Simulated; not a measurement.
Single-point calculation of GeNH4 (charge −1)

System: GeNH4, charge −1.
Method: RKS PBE-D4/def2-TZVPPD.

The geometry comes from this level: PBE0-D4/def2-TZVPD.

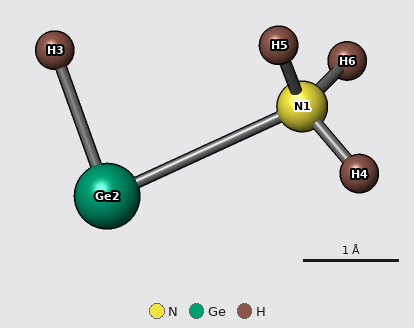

**Figure 1.** The structure (ball-and-stick view, seen at a tilt; atoms are numbered from 1 in the order of the input). Sticks mark near contacts. Bond lengths as drawn: Ge–H 1.63 Å, Ge–N 2.26 Å and H–N 1.01 to 1.03 Å.

### Input file
```yaml
crystal:
  periodic: [false, false, false]
  atoms:
    - {symbol: N, position_ang: [-0.327195, 0.297233, -0.158001]}
    - {symbol: Ge, position_ang: [0.440020, -1.697817, 0.580046]}
    - {symbol: H, position_ang: [1.648939, -0.827632, 1.248045]}
    - {symbol: H, position_ang: [-0.910735, 0.079046, -0.954310]}
    - {symbol: H, position_ang: [0.572785, 0.592119, -0.514745]}
    - {symbol: H, position_ang: [-0.762404, 1.026217, 0.423819]}
basis:
  gaussian: {orbitals: "def2-TZVPPD.json"}
total_charge: -1
hamiltonian: {xc: pbe, dispersion: d4}
```

Command:
```bash
dft run in.yaml --threads 2 --pin off --events-out ev --progress --plain --max-ram 4352MiB
```

### Log
```
Functional definition: PBE
  name "PBE"
  cite "Perdew, Burke & Ernzerhof, Phys. Rev. Lett. 77, 3865 (1996) doi:10.1103/PhysRevLett.77.3865"
  parent pbe
  parameter kappa = 0.804
  parameter beta = 0.06672455060314922
  exchange = pbe_x(kappa = kappa, mu = beta*pi^2/3)
  correlation = pbe_c(beta = beta)
788 factors; their error is unknown
mean field evaluation 1: about -58059.6301 eV, gradient 3.0e1 eV
mean field evaluation 2: about -58051.0419 eV, gradient 4.2e1 eV
mean field evaluation 4: about -58061.7461 eV, gradient 6.6e0 eV
mean field evaluation 8: about -58061.7463 eV, gradient 6.6e0 eV
mean field evaluation 16: about -58062.0349 eV, gradient 1.1e-5 eV
mean field -58062.03486241 eV, -2133.7404253329 hartree, gradient 1.1e-5 eV, S^2 0.000000; 1 other end points of the search recorded, 0 dependent functions left out
reference -58062.03489319 eV, -2133.7404264641 hartree; 22, 22 occupied and 137, 137 virtual orbitals, 788 factors
Total energy: -58062.13493507 eV, -2133.7441029351 hartree
```

### Results in brief

- outcome: converged
- total energy: −58062.1349 eV
- mean-field energy: −58062.0349 eV
- dispersion energy: −0.1000 eV
- SCF solution under orbital rotations: stable
- hardware: 2 threads of Intel Xeon, 15 GiB of memory available, shared host
- wall time: 2.4 s (CPU time 4.6 s)
- peak memory: 0.25 GiB
